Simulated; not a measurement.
# Atoms in LuBrO

LuBrO in the tetragonal space group P4/nmm; a = 3.727 Å and c = 8.518 Å. Cell and atoms were relaxed with PBEsol.

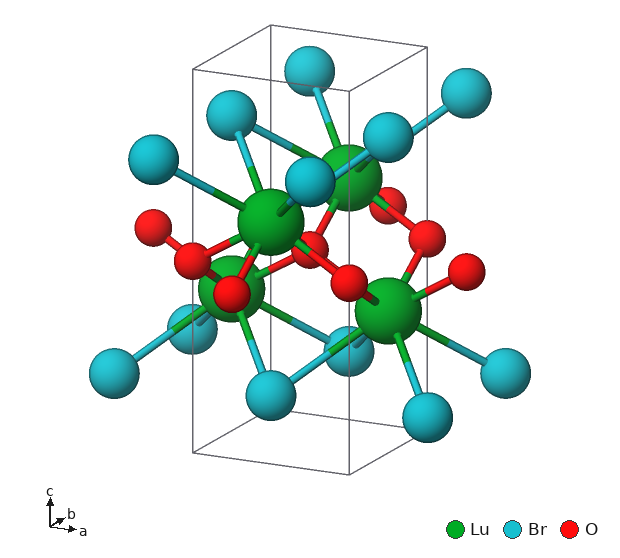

Thin lines mark the conventional cell. Atoms beyond the cell are drawn where they complete the neighbours of those inside.

Each Lu has four O and four Br neighbours, four at 2.17 Å and four at 3.10 Å, at the corners of a distorted square antiprism. Each Br is bound to four Lu. Each O is bound to four Lu. The bonds drawn link the atoms into layers; none run from one layer to the next.

With 2 formula units in a cell of 118.3 Å³ the density is 7.60 g/cm³.

Run time: 18 s on 8 threads of Arm Neoverse V2, shared host (cell relaxation, PBEsol, LuBrO, 6 atoms, k-mesh 6×6×4, cutoff 420 eV).
